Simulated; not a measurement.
## What a change does: single-point calculation on Mo$_{2}$Si$_{4}$C

System: Mo$_{2}$Si$_{4}$C (slab, 7 atoms in the cell).
Method of run 1: DFT PBE, scalar-relativistic, plane waves, PAW, PAW set soft_1, spin-polarised.

The structure derives from an entry of the Crystallography Open Database. Text and figures count atoms from 1; the logs count them from 0 in places.

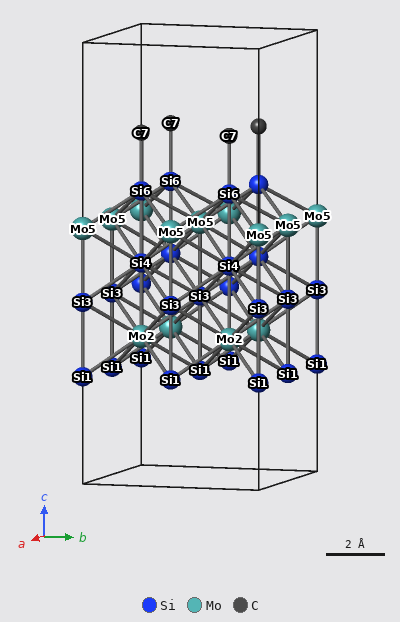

**Figure 1.** The input geometry (ball-and-stick view of the 2 × 2 repeat of the cell, with the vacuum cut short, seen slightly off an axis; atoms are numbered from 1 in the order of the input). An atom can appear more than once, as a periodic image. Near neighbours in the periodic cell (some may lie outside the picture): Si has 4 Mo at 2.62 Å and 1 Si at 2.60 Å; Mo has 9 Si at 2.56 to 2.63 Å; Si has 5 Mo at 2.56 to 2.63 Å and 5 Si at 2.52 to 2.60 Å; Si has 1 C at 2.03 Å, 4 Mo at 2.57 Å and 1 Si at 2.52 Å; C has 1 Si at 2.03 Å.

### The input, run 1
```yaml
crystal:
  lattice:
    - [3.2169717515, 0.0, 0.0]
    - [0.0, 3.2169717515, 0.0]
    - [0.0, 0.0, 23.3787970174]
  atoms:
    - { symbol: Si, position: [0.0, 0.0, 0.1710952021] }
    - { symbol: Mo, position: [0.5, 0.5, 0.2266291875] }
    - { symbol: Si, position: [0.0, 0.0, 0.2821631729] }
    - { symbol: Si, position: [0.5, 0.5, 0.3363088202] }
    - { symbol: Mo, position: [0.0, 0.0, 0.3923845043] }
    - { symbol: Si, position: [0.5, 0.5, 0.4439405933] }
    - { symbol: C, position: [0.5, 0.5, 0.5307714083], spin: 2.0 }
basis:
  ecutwfc: 420
kpoints:
  mp_grid: { grid: [8, 8, 1] }
hamiltonian:
  xc: pbe
  pseudopotentials: { kind: paw, paw: { folder: soft_1 } }
scf:
  occupations: { method: gaussian, width: 0.1 }
output:
  forces: true
  eigenvalues: true
  populations: true
magnetization:
  spin_polarized: true
efield:
  axis: 3
  dipole_correction: true
  ramp_width: 0.04
```

Command:
```bash
dft run input.yaml --threads 1 --pin off --max-ram 3072MiB --backend cpu --events-out ev --progress --plain --runs-dir out
```

Hardware: 1 thread of Intel Xeon @ 2.50GHz (Skylake/Cascade Lake), 32 GiB of memory available, shared host.

### Output, shortened to warnings, some set-up lines, iterations and results (run 1)
```
WARN: the starting moments were not kept: the SCF closed with an absolute magnetisation of 7.9e-5 μB, where they sum to 2 μB in size (1 site). That is at most 0.1 of that sum. Measured as dr2_m measures the in/out step, that magnetisation stands 1.2e-9 eV from none, at or under the dr2_threshold of 1.0e-7 eV: it is no larger than a step whose dr2_m would equal this threshold. The system may hold …
Basis set: ecut = 420 eV, 4735 PW (Γ), exchange–correlation on 48×48×320 points (8 copies of the dense FFT grid, shifted against one another)
Symmetry: 8 space group operations
k-points: 15 of 64
Initial density: superposition of atomic densities (neutral atoms: chi_scale 0, normalization atom)
[...]
SCF iter   1: F=—  HF=-12703.767564 eV  |F-HF|=—  |Δ(HF+E_count)|=         —  Δρ=2.78e-2 (↑2.77e-2 ↓2.78e-2)  dr2=1.27e1  dr2_m=4.24e-1  M=0.598 μB ∫|m|=0.914 μB  β_m=0.43  …
SCF iter   2: F=—  HF=-12702.273821 eV  |F-HF|=—  |Δ(HF+E_count)|=    1.49e0  Δρ=1.88e-2 (↑1.88e-2 ↓1.78e-2)  dr2=4.13e0  dr2_m=3.12e-1  M=0.273 μB ∫|m|=0.622 μB  β_m=0.49  …
SCF iter   3: F=—  HF=-12701.527279 eV  |F-HF|=—  |Δ(HF+E_count)|=   7.47e-1  Δρ=5.85e-3 (↑5.85e-3 ↓4.49e-3)  dr2=1.58e-1  dr2_m=3.40e-2  M=0.089 μB ∫|m|=0.296 μB  β_m=0.60  …
SCF iter   4: F=—  HF=-12701.472575 eV  |F-HF|=—  |Δ(HF+E_count)|=   5.47e-2  Δρ=1.37e-3 (↑1.37e-3 ↓1.18e-3)  dr2=9.21e-3  dr2_m=2.37e-3  M=0.064 μB ∫|m|=0.203 μB  β_m=0.69  …
SCF iter   5: F=—  HF=-12701.471541 eV  |F-HF|=—  |Δ(HF+E_count)|=   1.03e-3  Δρ=6.11e-4 (↑5.64e-4 ↓6.11e-4)  dr2=1.52e-3  dr2_m=5.81e-4  M=0.066 μB ∫|m|=0.178 μB  β_m=0.82  …
[... 9 lines ...]
SCF iter  15: F=—  HF=-12701.472144 eV  |F-HF|=—  |Δ(HF+E_count)|=   2.94e-8  Δρ=1.46e-6 (↑1.23e-6 ↓1.46e-6)  dr2=6.64e-9  dr2_m=3.19e-9  M=0.001 μB ∫|m|=0.001 μB  β_m=0.97  …
SCF iter  16: F=—  HF=-12701.472144 eV  |F-HF|=—  |Δ(HF+E_count)|=   1.15e-8  Δρ=6.26e-7 (↑5.01e-7 ↓6.26e-7)  dr2=2.15e-9  dr2_m=4.62e-10  M=-0.000 μB ∫|m|=0.000 μB  β_m=0.94 …
SCF iter  17: F=—  HF=-12701.472144 eV  |F-HF|=—  |Δ(HF+E_count)|=   2.59e-9  Δρ=3.35e-7 (↑2.39e-7 ↓3.35e-7)  dr2=2.29e-9  dr2_m=8.66e-11  M=-0.000 μB ∫|m|=0.000 μB  β_m=0.95 …
SCF iter  18: F=-12701.472144 eV  HF=-12701.472144 eV  |F-HF|=6.55e-11  |Δ(HF+E_count)|=  5.28e-10  Δρ=1.07e-7 (↑1.02e-7 ↓1.07e-7)  dr2=1.48e-10  dr2_m=1.66e-11  M=-0.000 μB …
SCF 1 converged in 18 iterations: F = -12701.472144 eV  dr2 = 1.48e-10
WARN: the starting moments were not kept: the SCF closed with an absolute magnetisation of 7.9e-5 μB, where they sum to 2 μB in size (1 site). That is at most 0.1 of that sum. Measured as dr2_m measures the in/out step, that magnetisation stands 1.2e-9 eV from none, at or under the dr2_threshold of …
SCF converged after 18 iterations
Magnetization: -0.0000 μB (24.0000 up, 24.0000 down)
Absolute magnetization: 0.0001 μB (∫|ρ↑−ρ↓|, with the PAW one-centre terms)
Spin contamination: 0.0000 ħ² per cell (⟨S²⟩ above its minimum at these occupations)
Per-site moments (μB) at R_I (Å): [(3.6563502061910223e-7, 1.07111216209293), (8.941802381113359e-6, 1.057723371307469), (1.3115698244659643e-7, 1.062947380187623), (6.763664892994652e-7, 1.037974317570198), (2.316086779070575e-6, 1.0619170045849444), (1.0716468166506334e-6, 0.8373749994804197), …
Free energy (F): -12701.472144 eV
Harris-Foulkes:  -12701.472144 eV  (|F-HF|=6.55e-11)
Internal energy: -12701.452611 eV  (E = F + TS)
E sigma→0 (E₀):  -12701.462377 eV
Entropy (-TS):   -0.019533 eV (-2.790 meV/atom)
Fermi energy:    1.754796 eV
Dipole field:    D = -0.119275 V/Å  (p = -0.159479 e·Å, saw-weighted, corrected)
Work function:   Φ+ = 7.3615 eV   Φ− = 4.5729 eV
[...]
```

For run 2 the input was changed thus:
```diff
-    - { symbol: C, position: [0.5, 0.5, 0.5307714083], spin: 2.0 }
+    - { symbol: C, position: [0.625, 0.625, 0.5478809285], spin: 2.0 }
```

Predict how the results change.

With the same functional and potentials, run 2 lies 160.9 meV per atom higher. The net moment of the cell goes from 0.00 to 1.06 μB. The largest force goes from 2.739 to 2.639 eV/Å. The work function goes from 7.36 to 6.42 eV. The SCF takes 19 iterations against 18. The irreducible k-points go from 15 to 21.

### Output, shortened to warnings, some set-up lines, iterations and results (run 2)
```
Basis set: ecut = 420 eV, 4735 PW (Γ), exchange–correlation on 48×48×320 points (8 copies of the dense FFT grid, shifted against one another)
Symmetry: 2 space group operations
k-points: 21 of 64 (time reversal used)
Initial density: superposition of atomic densities (neutral atoms: chi_scale 0, normalization atom)
[...]
SCF iter   1: F=—  HF=-12702.658939 eV  |F-HF|=—  |Δ(HF+E_count)|=         —  Δρ=2.50e-2 (↑2.50e-2 ↓2.30e-2)  dr2=1.28e1  dr2_m=1.26e-1  M=1.162 μB ∫|m|=1.510 μB  β_m=0.72  …
SCF iter   2: F=—  HF=-12701.113516 eV  |F-HF|=—  |Δ(HF+E_count)|=    1.55e0  Δρ=1.46e-2 (↑1.46e-2 ↓1.33e-2)  dr2=4.05e0  dr2_m=8.49e-2  M=0.834 μB ∫|m|=1.166 μB  β_m=0.46  …
SCF iter   3: F=—  HF=-12700.449866 eV  |F-HF|=—  |Δ(HF+E_count)|=   6.64e-1  Δρ=5.59e-3 (↑5.59e-3 ↓5.04e-3)  dr2=3.20e-1  dr2_m=3.40e-2  M=0.435 μB ∫|m|=0.694 μB  β_m=0.63  …
SCF iter   4: F=—  HF=-12700.322939 eV  |F-HF|=—  |Δ(HF+E_count)|=   1.27e-1  Δρ=1.33e-3 (↑1.33e-3 ↓1.02e-3)  dr2=1.34e-2  dr2_m=1.95e-3  M=0.455 μB ∫|m|=0.647 μB  β_m=0.62  …
SCF iter   5: F=—  HF=-12700.326605 eV  |F-HF|=—  |Δ(HF+E_count)|=   3.67e-3  Δρ=1.24e-3 (↑1.24e-3 ↓1.19e-3)  dr2=1.51e-3  dr2_m=3.09e-3  M=0.537 μB ∫|m|=0.728 μB  β_m=0.81  …
[... 10 lines ...]
SCF iter  16: F=-12700.345682 eV  HF=-12700.345682 eV  |F-HF|=8.73e-8  |Δ(HF+E_count)|=   8.79e-8  Δρ=4.65e-6 (↑4.03e-6 ↓4.65e-6)  dr2=1.63e-7  dr2_m=1.87e-8  M=1.060 μB …
SCF iter  17: F=-12700.345681 eV  HF=-12700.345682 eV  |F-HF|=2.53e-7  |Δ(HF+E_count)|=   7.66e-9  Δρ=7.53e-6 (↑7.53e-6 ↓5.17e-6)  dr2=1.86e-7  dr2_m=8.37e-8  M=1.060 μB …
SCF iter  18: F=-12700.345682 eV  HF=-12700.345682 eV  |F-HF|=1.08e-8  |Δ(HF+E_count)|=   1.53e-8  Δρ=1.42e-6 (↑1.42e-6 ↓9.15e-7)  dr2=1.07e-8  dr2_m=2.70e-9  M=1.060 μB …
SCF iter  19: F=-12700.345682 eV  HF=-12700.345682 eV  |F-HF|=4.74e-9  |Δ(HF+E_count)|=   4.44e-9  Δρ=2.96e-7 (↑2.96e-7 ↓1.58e-7)  dr2=3.51e-9  dr2_m=6.87e-11  M=1.060 μB …
SCF 1 converged in 19 iterations: F = -12700.345682 eV  dr2 = 3.51e-9
at 2 of the mixer's solves, the last at iteration 7, it left a direction of its history that read negative out of its fit and stepped the other way along it
SCF converged after 19 iterations
Magnetization: 1.0601 μB (24.5301 up, 23.4699 down)
Absolute magnetization: 1.3694 μB (∫|ρ↑−ρ↓|, with the PAW one-centre terms)
Spin contamination: 0.1761 ħ² per cell (⟨S²⟩ above its minimum at these occupations)
Per-site moments (μB) at R_I (Å): [(-0.004636107325306195, 1.07111216209293), (-0.0246700386041319, 1.057723371307469), (-0.00649695267485574, 1.062947380187623), (0.0016562338953739215, 1.037974317570198), (-0.04765454518657931, 1.0619170045849444), (-0.01728110824094399, 1.0294584697666551), …
Free energy (F): -12700.345682 eV
Harris-Foulkes:  -12700.345682 eV  (|F-HF|=4.74e-9)
Internal energy: -12700.325097 eV  (E = F + TS)
E sigma→0 (E₀):  -12700.335389 eV
Entropy (-TS):   -0.020585 eV (-2.941 meV/atom)
Fermi energy:    2.102698 eV
Dipole field:    D = -0.081417 V/Å  (p = -0.108861 e·Å, saw-weighted, corrected)
Work function:   Φ+ = 6.4222 eV   Φ− = 4.5187 eV
Levels:          The Fermi level and band energies are counted from a zero that moves with the ramp; work functions are not
--- Per-component energies (eV) ---
  E_band       = -694.044088
  E_kinetic    = 1082.654447
  E_local      = -33258.219438  (includes V_loc(G=0)·N_el)
  E_nonlocal   = 413.974687
  E_hartree    = 16043.225272
  E_xc         = -622.495001
  E_vxc        = -684.578791  (∫ρ·V_xc dr)
  E_paw        = -8568.009271  (= ΣΔE_a)
  E_vpaw       = -331.541613  (= ΣTr[D̂ρ^β])
  E_aug_tail   = 0.000273  (compensation charges beyond the density's cutoff)
  E_efield     = 0.004432  (sawtooth field / dipole correction)
  E_vefield    = -2.777170  (∫n·V_field dr)
  E_ewald      = 12208.539504
  E_smearing   = -0.020585  (= −TS)
  E_closure    = -0.000000  (closes the sum)
  Σ components = -12700.345682   (vs F -12700.345682, Δ=0.00e0)
--- Forces (eV/Å), atoms counted from 1 ---
  atom   1  Si    -0.00319138    -0.00319138     0.59524999
  atom   2  Mo     0.00747745     0.00747745    -0.18067360
  atom   3  Si     0.00895960     0.00895960    -0.45395661
  atom   4  Si    -0.01653238    -0.01653238    -0.10835142
  atom   5  Mo     0.06060003     0.06060003    -0.39895681
  atom   6  Si     0.24706601     0.24706601     2.61601879
  atom   7  C     -0.30437692    -0.30437692    -2.06933591
  max |Σ_I F_I| component: 5.56e-6 eV/Å
--- Löwdin populations: 7 sites ---
  site symbol       q [e]    m [muB]
     0     Si      3.9473    -0.0082
     1     Mo     14.0140    -0.0332
     2     Si      3.8259    -0.0120
     3     Si      3.8322     0.0122
     4     Mo     14.0262    -0.0631
[...]
```

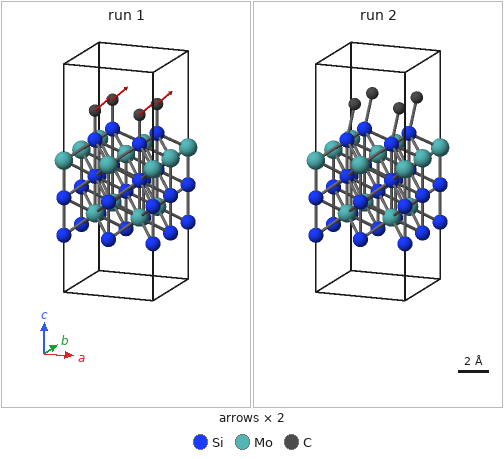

**Figure 2.** The two input geometries at one scale (ball-and-stick view of the 2 × 2 repeat of the cell, with the vacuum cut short, seen slightly off an axis). The red arrows on the first give the shifts of the atoms relative to the cell, magnified 2 times. The C atom moves most: 0.70 Å. Si and Mo stay in place. The lattice vectors keep their values. Among the contacts that change: C–Si 2.030 → 2.496 Å.

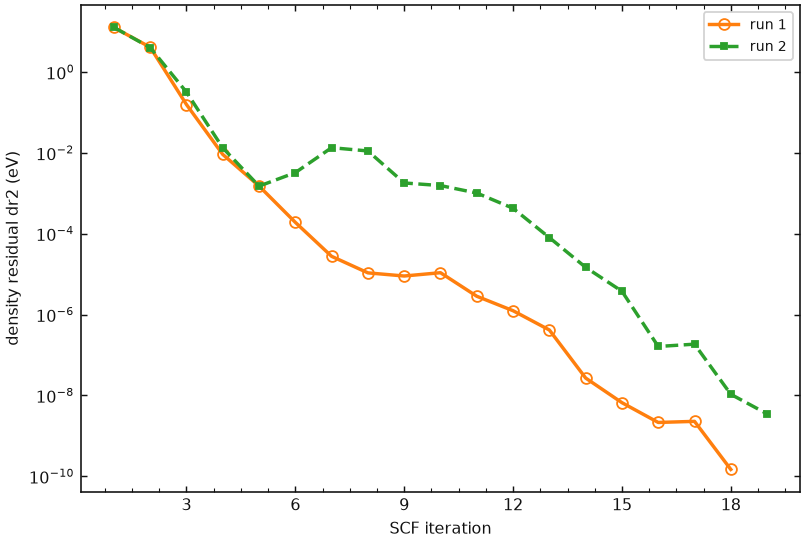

**Figure 3.** Convergence of the two runs: density residual dr2 against the SCF iteration. Run 1 takes 18 iterations in all, and run 2 takes 19.

### The two runs side by side

| quantity | run 1 | run 2 |
| --- | --- | --- |
| outcome | converged | converged |
| free energy per atom (eV) | −1814.4960 | −1814.3351 |
| energy per atom, smearing taken to zero (eV) | −1814.4946 | −1814.3336 |
| gap on the mesh (eV) | 0.00 | 0.00 |
| net moment of the cell (μB) | 0.00 | 1.06 |
| absolute moment of the cell (μB) | 0.00 | 1.37 |
| work function (eV) | 7.36 | 6.42 |
| largest force (eV/Å) | 2.739 | 2.639 |
| SCF iterations | 18 | 19 |
| irreducible k-points | 15 | 21 |
| plane waves at Γ | 4735 | 4735 |
| wall time (shared host) | 42 s | 59 s |

For run 1: Warnings: some starting moments were not kept.
